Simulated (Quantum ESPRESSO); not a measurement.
## Constrained canting in MnRh

Aim: the energy of MnRh as two sets of moments turn from parallel to opposed.

Main program and level: Quantum ESPRESSO 7.5; LDA; plane waves with GBRV 1.5 LDA potentials, no spin-orbit coupling.

### Step 1. Starting point

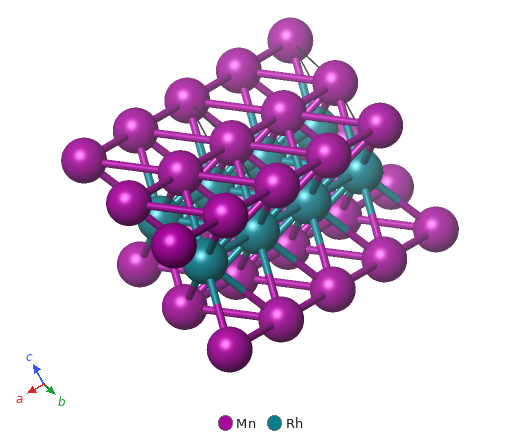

Start, viewed slightly off an axis; manganese purple, rhodium blue. 2×2×1 cells are drawn. Some periodic images of atoms are drawn too.

The cell comes from the Crystallography Open Database.

### Step 2. The collinear order that defines the sublattices

Typed as antiferro q=(1/2,1/2,1/2) +-. The wavevector q is in fractions of the reciprocal vectors of the crystal's primitive cell, as the cells of these inputs are built from it; moments change sign between cells as cos(2π q·R).

pw.in

```
&CONTROL
  calculation = 'scf'
  prefix = 'pwscf'
  outdir = './tmp'
  pseudo_dir = './pseudo'
  disk_io = 'nowf'
/
&SYSTEM
  ibrav = 0
  celldm(1) = 8
  nat = 4
  ntyp = 3
  ecutwfc = 34
  ecutrho = 238
  nbnd = 39
  occupations = 'smearing'
  smearing = 'fd'
  degauss = 0.00734986
  nspin = 2
  starting_magnetization(1) = 0.2333
  starting_magnetization(2) = -0.2333
  starting_magnetization(3) = 0
/
&ELECTRONS
  conv_thr = 4d-08
  electron_maxstep = 150
  mixing_beta = 0.3
/
ATOMIC_SPECIES
Mn1    54.9380 mn_lda_v1.5.uspp.F.UPF
Mn2    54.9380 mn_lda_v1.5.uspp.F.UPF
Rh    102.9055 rh_lda_v1.4.uspp.F.UPF
CELL_PARAMETERS alat
   1.3128539895728    0.0000000000000    0.0000000000000
   0.6564269947864    0.6564269947864    0.0000000000000
   0.6564269947864    0.0000000000000    0.8409281254585
ATOMIC_POSITIONS crystal
Mn1     0.0000000000    0.0000000000    0.0000000000
Mn2     0.5000000000    0.0000000000    0.0000000000
Rh      0.7500000000    0.5000000000    0.5000000000
Rh      0.2500000000    0.5000000000    0.5000000000
K_POINTS automatic
3 6 6 0 0 0
```

Command:

```
> OMP_NUM_THREADS=1 mpirun -n 4 pw.x -nk 4 -in pw.in > pw.out
```

The program printed:

```text
Program PWSCF v.7.5 starts

     Message from routine setup:
     using ibrav=0 with symmetry is DISCOURAGED, use correct ibrav instead

     K-points division:     npool     =       4
     Subspace diagonalization in iterative solution of the eigenvalue problem:

     G-vector sticks info
     --------------------
     sticks:   dense  smooth     PW     G-vecs:    dense   smooth      PW
     Sum        1041     593    193                22949     9981    1863

     Using Slab Decomposition

     bravais-lattice index     =            0
     lattice parameter (alat)  =       8.0000  a.u.
     unit-cell volume          =     371.0494 (a.u.)^3
     number of atoms/cell      =            4
     number of atomic types    =            3
     number of electrons       =        60.00
     number of Kohn-Sham states=           39
     kinetic-energy cutoff     =      34.0000  Ry
     charge density cutoff     =     238.0000  Ry
     scf convergence threshold =      4.0E-08
     mixing beta               =       0.3000
     number of iterations used =            8  plain     mixing
     Exchange-correlation=  SLA  PZ   NOGX NOGC
                           (   1   1   0   0   0   0   0)

     celldm(1)=   8.000000  celldm(2)=   0.000000  celldm(3)=   0.000000
     celldm(4)=   0.000000  celldm(5)=   0.000000  celldm(6)=   0.000000

     crystal axes: (cart. coord. in units of alat)
               a(1) = (   1.312854   0.000000   0.000000 )
               a(2) = (   0.656427   0.656427   0.000000 )
               a(3) = (   0.656427   0.000000   0.840928 )

     reciprocal axes: (cart. coord. in units 2 pi/alat)
               b(1) = (  0.761699 -0.761699 -0.594581 )
               b(2) = (  0.000000  1.523399  0.000000 )
               b(3) = (  0.000000  0.000000  1.189162 )

     PseudoPot. # 1 for Mn read from file:
     mn_lda_v1.5.uspp.F.UPF
     Pseudo is Ultrasoft + core correction, Zval = 15.0
     Generated by new atomic code, or converted to UPF format
     Using radial grid of  859 points,  6 beta functions with:
                l(1) =   0
                l(2) =   0
                l(3) =   1
                l(4) =   1
                l(5) =   2
                l(6) =   2
     Q(r) pseudized with  8 coefficients,  rinner =    0.950   0.950   0.950
                                                       0.950   0.950

     PseudoPot. # 2 for Mn read from file:
     mn_lda_v1.5.uspp.F.UPF
     Pseudo is Ultrasoft + core correction, Zval = 15.0
     Generated by new atomic code, or converted to UPF format
     Using radial grid of  859 points,  6 beta functions with:
                l(1) =   0
                l(2) =   0
                l(3) =   1
                l(4) =   1
                l(5) =   2
                l(6) =   2
     Q(r) pseudized with  8 coefficients,  rinner =    0.950   0.950   0.950
                                                       0.950   0.950

     PseudoPot. # 3 for Rh read from file:
     rh_lda_v1.4.uspp.F.UPF
     Pseudo is Ultrasoft + core correction, Zval = 15.0
     Generated by new atomic code, or converted to UPF format
     Using radial grid of  969 points,  7 beta functions with:
                l(1) =   0
                l(2) =   0
                l(3) =   1
                l(4) =   1
                l(5) =   2
                l(6) =   2
                l(7) =   2
     Q(r) pseudized with  8 coefficients,  rinner =    1.200   1.200   1.200
                                                       1.200   1.200

     atomic species   valence    mass     pseudopotential
     Mn1              15.00    54.93800     Mn( 1.00)
     Mn2              15.00    54.93800     Mn( 1.00)
     Rh               15.00   102.90550     Rh( 1.00)

     Starting magnetic structure
     atomic species   magnetization
     Mn1             0.233
     Mn2            -0.233
     Rh              0.000

     16 Sym. Ops., with inversion, found

   Cartesian axes

     site n.     atom                  positions (alat units)
         1        Mn1    tau(   1) = (   0.0000000   0.0000000   0.0000000  )
         2        Mn2    tau(   2) = (   0.6564270   0.0000000   0.0000000  )
         3        Rh     tau(   3) = (   1.6410675   0.3282135   0.4204641  )
         4        Rh     tau(   4) = (   0.9846405   0.3282135   0.4204641  )

     number of k points=    20  Fermi-Dirac smearing, width (Ry)=  0.0073
                       cart. coord. in units 2pi/alat
        k(    1) = (   0.0000000   0.0000000   0.0000000), wk =   0.0092593
        k(    2) = (   0.0000000   0.0000000   0.1981937), wk =   0.0185185
        k(    3) = (   0.0000000   0.0000000   0.3963874), wk =   0.0185185
        k(    4) = (   0.0000000   0.0000000  -0.5945811), wk =   0.0092593
        k(    5) = (   0.0000000   0.2538998   0.0000000), wk =   0.0370370
        [... 15 further k-points ...]

     Dense  grid:    22949 G-vectors     FFT dimensions: (  54,  40,  45)

     Smooth grid:     9981 G-vectors     FFT dimensions: (  40,  27,  32)

     Check: negative core charge=   -0.000022
     Generating pointlists ...
     new r_m :   0.2583 (alat units)  2.0668 (a.u.) for type    1
     new r_m :   0.2583 (alat units)  2.0668 (a.u.) for type    2
     new r_m :   0.2583 (alat units)  2.0668 (a.u.) for type    3

     Initial potential from superposition of free atoms

     starting charge      57.9997, renormalised to      60.0000

     negative rho (up, down):  5.337E-02 5.337E-02
     Starting wfcs are   50 randomized atomic wfcs

     Self-consistent Calculation

     iteration #  1     ecut=    34.00 Ry     beta= 0.30
     Davidson diagonalization with overlap
     ethr =  1.00E-02,  avg # of iterations =  2.0

     negative rho (up, down):  5.452E-02 5.452E-02

     total energy              =    -764.28877598 Ry
     estimated scf accuracy    <       4.21976812 Ry

     total magnetization       =    -0.00 Bohr mag/cell
     absolute magnetization    =     4.54 Bohr mag/cell

     iteration #  2     ecut=    34.00 Ry     beta= 0.30
     Davidson diagonalization with overlap
     ethr =  7.03E-03,  avg # of iterations =  2.2

     negative rho (up, down):  5.560E-02 5.560E-02

     total energy              =    -763.80615300 Ry
     estimated scf accuracy    <       8.78133524 Ry

     total magnetization       =     0.00 Bohr mag/cell
     absolute magnetization    =     3.82 Bohr mag/cell

     iteration #  3     ecut=    34.00 Ry     beta= 0.30
     Davidson diagonalization with overlap
     ethr =  7.03E-03,  avg # of iterations =  1.4

     negative rho (up, down):  5.557E-02 5.557E-02

     total energy              =    -764.93502034 Ry
     estimated scf accuracy    <       2.32706280 Ry

     total magnetization       =     0.01 Bohr mag/cell
     absolute magnetization    =     5.61 Bohr mag/cell

     [... further iterations left out ...]

     iteration # 12     ecut=    34.00 Ry     beta= 0.30
     Davidson diagonalization with overlap
     ethr =  2.17E-07,  avg # of iterations =  1.4

     negative rho (up, down):  5.522E-02 5.522E-02

     total energy              =    -765.03388349 Ry
     estimated scf accuracy    <       0.00000978 Ry

     total magnetization       =     0.00 Bohr mag/cell
     absolute magnetization    =     6.11 Bohr mag/cell

     iteration # 13     ecut=    34.00 Ry     beta= 0.30
     Davidson diagonalization with overlap
     ethr =  1.63E-08,  avg # of iterations =  2.4

     negative rho (up, down):  5.522E-02 5.522E-02

     total energy              =    -765.03388510 Ry
     estimated scf accuracy    <       0.00000022 Ry

     total magnetization       =     0.00 Bohr mag/cell
     absolute magnetization    =     6.12 Bohr mag/cell

     iteration # 14     ecut=    34.00 Ry     beta= 0.30
     Davidson diagonalization with overlap
     ethr =  3.62E-10,  avg # of iterations =  3.9

     negative rho (up, down):  5.522E-02 5.522E-02

     total energy              =    -765.03388520 Ry
     estimated scf accuracy    <       0.00000009 Ry

     total magnetization       =     0.00 Bohr mag/cell
     absolute magnetization    =     6.12 Bohr mag/cell

     iteration # 15     ecut=    34.00 Ry     beta= 0.30
     Davidson diagonalization with overlap
     ethr =  1.54E-10,  avg # of iterations =  1.6

     negative rho (up, down):  5.522E-02 5.522E-02

     Magnetic moment per site  (integrated on atomic sphere of radius R)
     atom   1 (R=0.258)  charge= 13.5652  magn=  2.8957
     atom   2 (R=0.258)  charge= 13.5653  magn= -2.8956
     atom   3 (R=0.258)  charge= 13.0936  magn= -0.0000
     atom   4 (R=0.258)  charge= 13.0936  magn= -0.0000

     End of self-consistent calculation

     [... lines left out ...]
     the Fermi energy is    17.9368 ev

!    total energy              =    -765.03388521 Ry
     estimated scf accuracy    <          5.8E-09 Ry
     smearing contrib. (-TS)   =      -0.01337928 Ry
     internal energy E=F+TS    =    -765.02050593 Ry

     The total energy is F=E-TS. E is the sum of the following terms:
     one-electron contribution =    -238.76138873 Ry
     hartree contribution      =     159.93744864 Ry
     xc contribution           =    -112.00080662 Ry
     ewald contribution        =    -574.19575922 Ry

     total magnetization       =     0.00 Bohr mag/cell
     absolute magnetization    =     6.12 Bohr mag/cell

     convergence has been achieved in  15 iterations

=------------------------------------------------------------------------------=
   JOB DONE.
=------------------------------------------------------------------------------=
```

Elapsed: 18 s, on 4 MPI ranks of Arm Neoverse V1, shared host; peak memory 0.4 GiB.

Spin moment in the atom's sphere by atom:

| atom | spin moment in the atom's sphere (μB) |
| --- | --- |
| Mn1 | 2.90 |
| Mn2 | -2.90 |
| Rh3 | 0.00 |
| Rh4 | 0.00 |

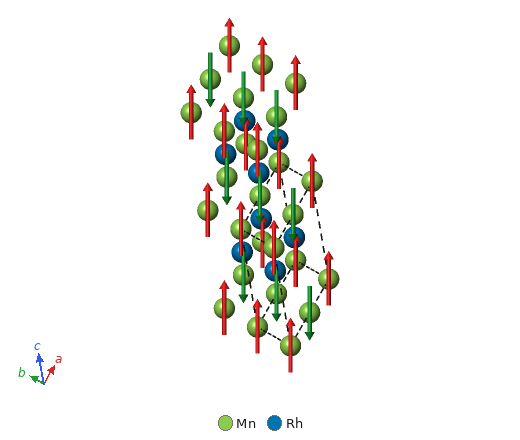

Spin moment in the atom's sphere as arrows, the longest 2.90 μB. Up and down stand for the sign. Arrows give size and sign along the axis of quantisation, drawn up and down the page. The two directions have two colours. 1×2×2 cells are drawn. Some periodic images of atoms are drawn too.

This step gave:

```
smearing term TS       : 0.1820 eV
magnetization          : 0 μB
absolute magnetization : 6.122 μB
final state            : antiferromagnetic
```

### Step 3. The parallel state in the same cell

This run has no penalty. It is needed because the penalty of the later runs acts on every atom: an induced moment is typed with its parallel value times cos(θ/2) along z and its opposed value times sin(θ/2) along x, rounded to 0.01 μB.

pw.in

```
&CONTROL
  calculation = 'scf'
  prefix = 'pwscf'
  outdir = './tmp'
  pseudo_dir = './pseudo'
  disk_io = 'nowf'
/
&SYSTEM
  ibrav = 0
  celldm(1) = 8
  nat = 4
  ntyp = 2
  ecutwfc = 34
  ecutrho = 238
  nbnd = 43
  occupations = 'smearing'
  smearing = 'fd'
  degauss = 0.00734986
  nspin = 2
  starting_magnetization(1) = 0.2333
  starting_magnetization(2) = 0
/
&ELECTRONS
  conv_thr = 4d-08
  electron_maxstep = 150
  mixing_beta = 0.3
/
ATOMIC_SPECIES
Mn     54.9380 mn_lda_v1.5.uspp.F.UPF
Rh    102.9055 rh_lda_v1.4.uspp.F.UPF
CELL_PARAMETERS alat
   1.3128539895728    0.0000000000000    0.0000000000000
   0.6564269947864    0.6564269947864    0.0000000000000
   0.6564269947864    0.0000000000000    0.8409281254585
ATOMIC_POSITIONS crystal
Mn      0.0000000000    0.0000000000    0.0000000000
Mn      0.5000000000    0.0000000000    0.0000000000
Rh      0.7500000000    0.5000000000    0.5000000000
Rh      0.2500000000    0.5000000000    0.5000000000
K_POINTS automatic
3 6 6 0 0 0
```

The program printed:

```text
     [... lines left out ...]
Program PWSCF v.7.5 starts
     [... lines left out ...]
     number of atoms/cell      =            4
     [... lines left out ...]
     number of electrons       =        60.00
     number of Kohn-Sham states=           43
     kinetic-energy cutoff     =      34.0000  Ry
     charge density cutoff     =     238.0000  Ry
     scf convergence threshold =      4.0E-08
     [... lines left out ...]
     16 Sym. Ops., with inversion, found
     [... lines left out ...]
     number of k points=    20  Fermi-Dirac smearing, width (Ry)=  0.0073
     [... lines left out ...]
     iteration # 15     ecut=    34.00 Ry     beta= 0.30
     [... lines left out ...]
     Magnetic moment per site  (integrated on atomic sphere of radius R)
     atom   1 (R=0.258)  charge= 13.5639  magn=  3.0135
     atom   2 (R=0.258)  charge= 13.5639  magn=  3.0135
     atom   3 (R=0.258)  charge= 13.0939  magn=  0.1265
     atom   4 (R=0.258)  charge= 13.0939  magn=  0.1265
     [... lines left out ...]
     the Fermi energy is    17.9943 ev
!    total energy              =    -765.00873893 Ry
     estimated scf accuracy    <          8.0E-09 Ry
     smearing contrib. (-TS)   =      -0.01292980 Ry
     [... lines left out ...]
     total magnetization       =     6.48 Bohr mag/cell
     absolute magnetization    =     6.62 Bohr mag/cell
     convergence has been achieved in  15 iterations
```

Elapsed: 19 s, on 4 MPI ranks; peak memory 0.39 GiB.

Spin moment in the atom's sphere by atom:

| atom | spin moment in the atom's sphere (μB) |
| --- | --- |
| Mn1 | 3.01 |
| Mn2 | 3.01 |
| Rh3 | 0.13 |
| Rh4 | 0.13 |

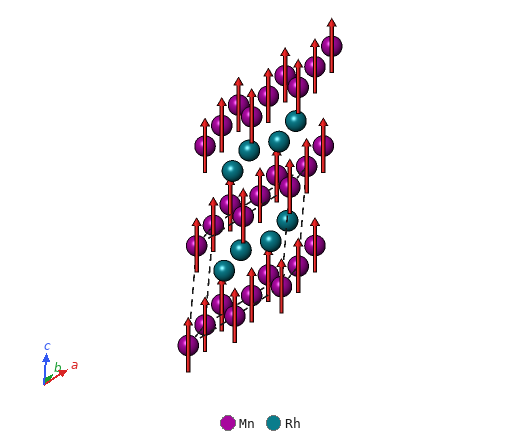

Spin moment in the atom's sphere as arrows, the longest 3.01 μB. Up and down stand for the sign. Arrows give size and sign along the axis of quantisation, drawn up and down the page. 1×2×2 cells are drawn. Some periodic images of atoms are drawn too.

Read from the output:

```
smearing term TS       : 0.1759 eV
magnetization          : 6.484 μB
absolute magnetization : 6.623 μB
final state            : ferromagnetic
```

(Part 1 of 2 ends here.)

[Logs and program files are shortened in this print: banners, set-up blocks, solver, clock and traceback lines can be left out without a mark of their own.]

[Logs are printed without paths, hosts, clocks, repeated set-up lines and the standing remarks that a program may print on its own settings, such as how far it seeks lower states.]

[Hosts, paths, dates, database ids (printed as entryN), source tags and the programs' standing remarks are cut or masked in the printed files.]

[Where a cell is said to come from a database of computed structures, the database is the Materials Project.]
